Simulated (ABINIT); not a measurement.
# Band structure of HfPbO₃

HfPbO₃, cubic, space group Pm3̄m (No. 221), with a = 4.155 Å. These bands were taken from an LDA calculation by ABINIT (a plane-wave cutoff of 980 eV). Dots are the computed points. Zero is the top of the valence band.

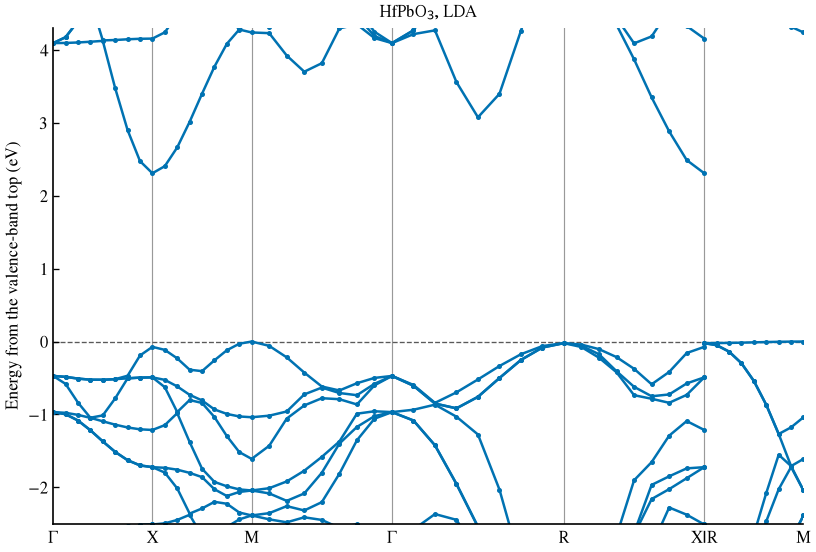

On the lines shown, the highest filled state is at M, the lowest empty one at X. The gap between them is 2.31 eV and indirect; the smallest vertical gap is 2.38 eV, at X. LDA as a rule gives too small a gap, so the measured one is probably larger. The run leaves out spin–orbit coupling, which for Pb and Hf splits and shifts bands noticeably.

| point | highest filled (eV) | lowest empty (eV) | difference (eV) |
| --- | --- | --- | --- |
| Γ | −0.47 | 4.09 | 4.57 |
| X | −0.07 | 2.31 | 2.38 |
| M | 0.00 | 4.24 | 4.24 |
| R | −0.02 | 5.62 | 5.64 |

Some of these levels lie outside the frame of the plot.

Wall times in the study that this comes from, which may hold more runs than are used here (ABINIT, LDA, HfPbO3, 5 atoms, cutoff 36 Ha), all on 1 thread of Arm Neoverse N1, shared host:

| run | k-mesh | wall time |
| --- | --- | --- |
| SCF | 6×6×6 | 2.8 min |
| bands | – | 3.9 min |

Each time is that of one step. Some steps read the files of earlier runs, which need not all be listed here.
